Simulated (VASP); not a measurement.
# The crystal structure of Sr₃Sc₂Fe₂As₂O₅

Sr₃Sc₂Fe₂As₂O₅, tetragonal, space group I4/mmm (No. 139), a = 4.087 Å and c = 27.451 Å. The picture shows the structure after relaxing cell and atoms with r²SCAN in VASP.

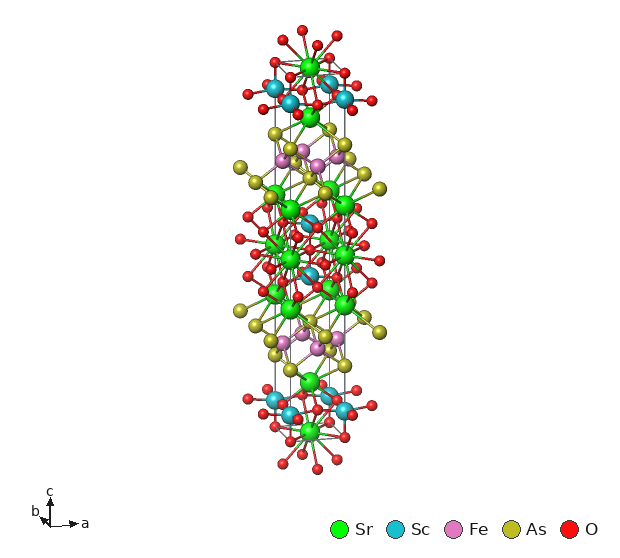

Thin lines mark the conventional cell. Atoms beyond the cell are drawn where they complete the neighbours of those inside.

## Exercises

1. By how many O atoms is Sc surrounded, and in which shape?
2. How many As atoms surround each Fe, and how are they arranged?
3. And seen from As: to which atoms is it bound?
4. And seen from O: to which atoms is it bound?

## Answers

1. Five O, at the corners of a square pyramid, 1.98–2.06 Å away.
2. Four As, at the corners of a regular tetrahedron, 2.51 Å away.
3. To four Fe and four Sr.
4. To two Sc and four Sr.

The run (VASP, cell relaxation, r2SCAN, spin-polarised, Sr3Sc2Fe2As2O5, 14 atoms, k-mesh 7×7×7, cutoff 520 eV) took 72 min on 8 MPI ranks of Intel Xeon 6975P-C (Granite Rapids), shared host.
